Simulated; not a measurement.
# AlRu (Pm-3m): optical mode 2 T1u, singlet against strain, fitted and tested on a withheld row

System: AlRu (Pm-3m), 1 Al and 1 Ru in the cell. From the study “AlRu (Pm-3m) under biaxial strain in the (111) plane”.

Method: DFT LDA, scalar-relativistic, plane waves, PAW; PAW set soft_1. Settings shared by all rows: cutoff 420 eV. These are harmonic frequencies at zero temperature: anharmonic shifts, linewidths and thermal expansion are left out. The runs are without spin polarisation, although the cell has an odd electron count. The PAW files were made for PBE; the program adapts parts of them to the functional of the run, but their partial waves stay those of PBE, an approximation that was not tested in this session. Only the zone centre was solved, so an instability at another wavevector cannot show here.

Optical modes are counted from below at rest and tracked from member to member by their patterns, and modes that stay within 0.3 cm⁻¹ of each other stand once; labels, where given, are those at rest; the edges not held and the atoms are relaxed in each cell; all runs use 16×16×16 k points and Methfessel-Paxton smearing of 0.2 eV.

The table, with one value held back:

```tsv
strain (%)	optical mode 2 T1u, singlet (cm⁻¹)
-4	293.03
-3	301.71
-2	310.00
-1	317.89
0	?
1	332.30
2	338.81
3	344.84
4	350.42
```

Q: What optical mode 2 T1u, singlet should the row at strain = 0 % hold? Fit a suitable law to the other rows.

**Law.** A mode that keeps its pattern shifts smoothly with strain, linearly at first; a cubic holds the slope and its change. In symbols, ω = c0 + c1 x + c2 x² + c3 x³, x in %, with optical mode 2 T1u, singlet in cm⁻¹.

**Fit.** Least squares on 8 rows gives c0 = 325.309, c1 = 7.2095, c2 = -0.2245 and c3 = -0.0022475.

```tsv
strain (%)	computed	fit	computed − fit
-4	293.03	293.023	0.007
-3	301.71	301.721	-0.011
-2	310.00	310.010	-0.010
-1	317.89	317.877	0.013
1	332.30	332.292	0.008
2	338.81	338.812	-0.002
3	344.84	344.856	-0.016
4	350.42	350.411	0.009
```

At zero strain the mode shifts by 7.21 cm⁻¹, or 2.22 %, for each percent of strain.

**Prediction.** At strain = 0 % the law predicts 325.309 cm⁻¹. The computed value is 325.35 cm⁻¹, 0.041 above the prediction (under 0.1 % of it). The row lies between fitted rows, so this is an interpolation. The miss is 4 times the rms residual of the fit, 0.010.

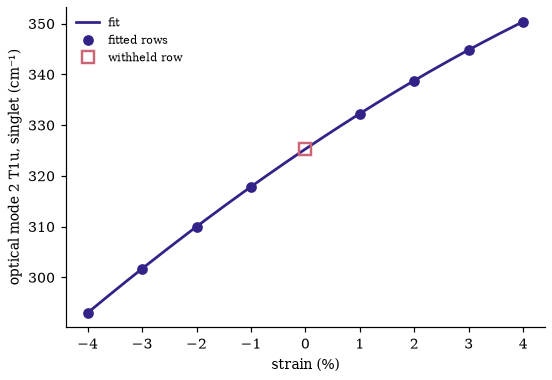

The rows, the fitted law and the withheld row.

Measured cost of this study's runs, whether or not they are used above (LDA, AlRu, 2 atoms, cutoff 420 eV), all on 4 threads of Arm Neoverse V2, shared host:

| run | k-mesh | runs | wall time |
| --- | --- | --- | --- |
| cell relaxation | 6×6×6 | 1 | 0.85 s |
| cell relaxation | 14×14×14 | 1 | 1.9 s |
| cell relaxation | 16×16×16 | 9 | 2.1 to 10 s each |
| DFPT phonons | 16×16×16 | 9 | 6.9 to 22 s each |

[Logs are printed without paths, hosts, clocks, repeated set-up lines and the standing remarks that a program may print on its own settings, such as how far it seeks lower states.]

[Hosts, paths, dates, database ids (printed as entryN), source tags and the programs' standing remarks are cut or masked in the printed files.]
